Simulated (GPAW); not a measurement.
# A GW run on GaGeTe (R-3m) in GPAW, with inputs changed

Aim: change inputs of a GW run on GaGeTe (R-3m) and see what moves.

Method: LDA and many-body steps on it, plane waves, in GPAW 26.7.0.

## 1. The starting structure

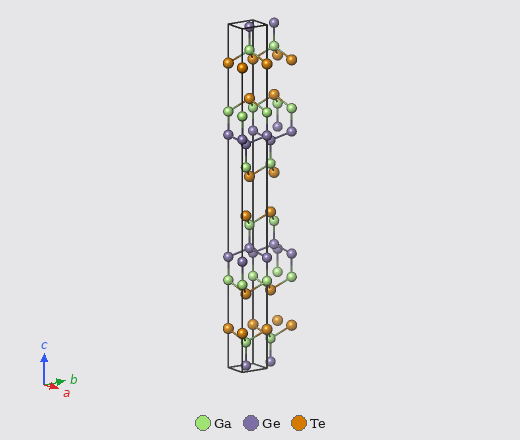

Start, viewed slightly off an axis; gallium green, germanium purple, tellurium orange. 1×2×1 cells are drawn. This picture shows the conventional cell, with its axes. Bonds to atoms that aren't drawn are left out. Some periodic images of atoms are drawn too.

Coordinates:

```xyz
6
Lattice="2.0361 1.1755 12.0049 -2.0361 1.1755 12.0049 0.0000 -2.3511 12.0049" Properties=species:S:1:pos:R:3 pbc="T T T"
Ga    0.0000    0.0000    9.1691
Ga    0.0000    0.0000   26.8456
Ge    0.0000    0.0000   11.6053
Ge    0.0000    0.0000   24.4095
Te    0.0000    0.0000    4.0925
Te    0.0000    0.0000   31.9222
```

The cell and positions are those that the Materials Project relaxed with its own functionals (PBE, PBE+U or r2SCAN), kept fixed. Spin-orbit coupling is left out unless a step names it.

## 2. Base

This step: GPAW 26.7.0; G0W0 on LDA, plane waves, PAW.

G0W0 replaces the xc potential by the self-energy, built once from these orbitals. Only a window of levels is corrected, while the sums run over the empty bands that the input names.

run.py

```python
import json
import numpy as np
from gpaw.mpi import world
from gpaw.response.g0w0 import G0W0

gw = G0W0('full.gpw',
    filename='gw',
    kpts=[0, 12],
    bands=(11, 15),
    ecut=48,
    nbands=130,
    integrate_gamma='WS',
    ppa=True)
gw.calculate()
res = {mode: {k: v for k, v in r.items() if k != 'sigma_eskwn'}
       for mode, r in gw.all_results.items()}

if world.rank == 0:
    with open('result.json', 'w') as f:
        json.dump(res, f, default=lambda x: x.tolist())
```

Launch:

```bash
> mpirun -n 4 gpaw python run.py
```

Numbers of over 12 decimals in the logs are rounded to 6 here.

What it wrote:

```text
Using integrator: PointIntegrator
FrequencyGridDescriptor(from 0.000+0.000j to 0.000+27.211j eV, 2 points)
Nonperiodic BCs:  [False False False]
Using integrator: PointIntegrator
FrequencyGridDescriptor(from 0.000+0.000j to 0.000+27.211j eV, 2 points)
Nonperiodic BCs:  [False False False]
  ___  _ _ _
 |   || | | |
 | | || | | |
 |__ ||_____|
 |___|

BZ k-points: Symmetries present (total): 12

  [... matrices ...]
64 k-points: 4 x 4 x 4 Monkhorst-Pack grid + [1/8,1/8,1/8]
13 k-points in the irreducible part of the Brillouin zone
       k-points in crystal coordinates                weights
   0:     0.00000000    0.00000000    0.00000000          1/64
   1:     0.25000000    0.00000000   -0.25000000          6/64
   2:     0.25000000    0.00000000    0.00000000          6/64
   3:     0.25000000    0.25000000   -0.25000000          6/64
   4:     0.25000000    0.25000000    0.00000000          6/64
   5:     0.25000000    0.25000000    0.25000000          2/64
   6:     0.50000000    0.00000000    0.00000000          3/64
   7:     0.50000000    0.25000000   -0.25000000          6/64
   8:     0.50000000    0.25000000    0.00000000         12/64
   9:     0.50000000    0.25000000    0.25000000          6/64
          ...
  12:     0.50000000    0.50000000    0.50000000          1/64

Distributing spins, k-points and bands (1 x 2 x 4) over 4 processes
Number of blocks: 1

Quasi particle states:
k-points (IBZ indices): [0, 12]
Band range: (11, 15)
  [... matrices ...]
Computational parameters:
Plane wave cut-off: 48 eV
Number of bands: 130
Coulomb cutoff: None
Broadening: 0.1 eV

fxc modes: GW
Kernel: RPA
Using Godby-Needs plasmon-pole approximation:
  Fitting energy: i*E0, E0 = 1.000 Hartree
Summing all q:

Calculating screened Coulomb potential
No Coulomb truncation
FrequencyGridDescriptor(from 0.000+0.000j to 0.000+27.211j eV, 2 points)
Removing empty qpoint cache files...

Calculating chi0 body with:
    Ground state adapter containing:
    Number of spins: 1
    Number of kpoints: 64
    Number of irreducible kpoints: 13
    Number of completely occupied states: 13
    Number of partially occupied states: 13
    Occupied states memory: 42.8466796875 M / cpu

    Linear response parametrization:
    q_c: [0.0, 0.0, 0.0]
    Number of frequency points: 2
    Planewave cutoff: 48.0
    Number of bands: 130
    Number of planewaves: 127
    Broadening (eta): 1e-06
    comm.size: 4
    kncomm.size: 4
    blockcomm.size: 1

    Memory estimate of potentially large arrays:
        chi0_wGG: 0.492218 M / cpu
Integrating chi0 body.

Symmetries of q_c:
    Direct symmetries (Uq -> q): 12
    Indirect symmetries (TUq -> q): 0
In total 12 allowed symmetries.

  [... matrices ...]
13 groups of equivalent kpoints. 79.6875% reduction.

Integral kind: response function
Integrating chi0 head and wings.

Symmetries of q_c:
    Direct symmetries (Uq -> q): 12
    Indirect symmetries (TUq -> q): 0
In total 12 allowed symmetries.

  [... matrices ...]
13 groups of equivalent kpoints. 79.6875% reduction.

Integral kind: response function wings

Calculating chi0 body with:
    Ground state adapter containing:
    Number of spins: 1
    Number of kpoints: 64
    Number of irreducible kpoints: 13
    Number of completely occupied states: 13
    Number of partially occupied states: 13
    Occupied states memory: 42.8466796875 M / cpu

[... the further q-points ...]

Results:
f:      Occupation numbers
eps:     KS-eigenvalues [eV]
vxc:     KS vxc [eV]
exx:     Exact exchange [eV]
sigma:   Self-energies [eV]
dsigma:  Self-energy derivatives
Z:       Renormalization factors
qp:      QP-energies [eV]

k-point 0 (0): (0.000, 0.000, 0.000)                GW
band       f     eps     vxc     exx   sigma  dsigma       Z      qp
                                                                   GW
  11   1.000   3.730 -14.139 -15.233   1.434  -0.279   0.782   3.996
  12   1.000   3.730 -14.139 -15.233   1.434  -0.279   0.782   3.996
  13   0.000   4.725 -14.254 -10.198  -2.776  -0.276   0.784   5.729
  14   0.000   5.479 -14.566 -10.256  -2.923  -0.267   0.789   6.572

k-point 1 (12): (0.500, 0.500, 0.500)                GW
band       f     eps     vxc     exx   sigma  dsigma       Z      qp
                                                                   GW
  11   1.000   3.746 -14.215 -15.306   1.435  -0.278   0.782   4.015
  12   1.000   4.350 -14.583 -15.006   0.875  -0.273   0.786   4.705
  13   0.000   4.488 -14.922 -11.014  -2.476  -0.270   0.787   5.616
  14   0.000   5.053 -14.042  -9.723  -2.953  -0.265   0.791   6.133
```

Wall time 13 min (4 MPI ranks of Arm Neoverse V1, shared host); peak memory 5.5 GiB.

Numbers from this step:

```yaml
g0w0_gap_on_the_points_computed: 0.9107 eV
least_direct_g0w0_gap_on_the_computed_points: 0.9107 eV
z_at_the_valence_top: 0.7858
z_at_the_conduction_bottom: 0.7872
starting_gap_on_the_mesh: 0.1385 eV
k_of_the_valence_top: 0.5, 0.5, 0.5
k_of_the_conduction_bottom: 0.5, 0.5, 0.5
```

The gap on the mesh goes from 0.14 eV to 0.91 eV, a correction of +0.77 eV.

## 3. Point outside the list

run.py: that of step 2 with these lines changed.

```diff
@@ -7,6 +7,6 @@
     filename='gw',
-    kpts=[0, 12],
+    kpts=[18],
     bands=(11, 15),
-    ecut=48,
-    nbands=130,
+    ecut=64,
+    nbands=200,
     integrate_gamma='WS',
```

Launch:

```bash
> mpirun -n 4 gpaw python run.py
```

What it wrote:

```text
Using integrator: PointIntegrator
FrequencyGridDescriptor(from 0.000+0.000j to 0.000+27.211j eV, 2 points)
Nonperiodic BCs:  [False False False]
Using integrator: PointIntegrator
FrequencyGridDescriptor(from 0.000+0.000j to 0.000+27.211j eV, 2 points)
Nonperiodic BCs:  [False False False]
  ___  _ _ _
 |   || | | |
 | | || | | |
 |__ ||_____|
 |___|

--- the script ended with ---
IndexError: index 18 is out of bounds for axis 0 with size 13
```

It took 13 s on 4 MPI ranks; peak memory 1.1 GiB.

The run stopped with an error after 13 s.

The program's words: IndexError: index 18 is out of bounds for axis 0 with size 13

The fault put into this input: point outside the list.

## 4. The runs together

Times are wall times on 4 MPI ranks of Arm Neoverse V1, shared host, good to a factor of about two.

| run | mesh | bands | screening cutoff (eV) | DFT gap (eV) | gap on the mesh (eV) | direct (eV) | time |
| --- | --- | --- | --- | --- | --- | --- | --- |
| base | 4×4×4 | 130 | 48 | 0.139 | 0.911 | 0.911 | 13 min |

## 5. Results

| Quantity | Value |
| --- | --- |
| base | 0.911 eV |
| known limits | not at the basis limit; no spin-orbit coupling |

Bands and cutoff are finite, so the gap is not at the basis limit. The miss can reach some tenths of an eV and take either sign; the mesh is an error of its own. These stock PAW sets were not made for GW; the filled d or f shell of Ga, Ge and Te lies in the frozen core, which bears on start and correction. In the G0W0 run levels were corrected at 2 k points alone, so a gap called «on the mesh» is the least over those, and an edge elsewhere would be missed. The many-body steps are scalar-relativistic: spin-orbit coupling is not in them.

[Paths, hosts, dates, memory and timing lines, banners, echoed tables and standing remarks are left out of the program output.]

[Logs are printed without paths, hosts, clocks, repeated set-up lines and the standing remarks that a program may print on its own settings, such as how far it seeks lower states.]

[Runs of the session that timed out or met a known fault of the program may be left out.]

[Hosts, paths, dates, database ids (printed as entryN), source tags and the programs' standing remarks are cut or masked in the printed files.]
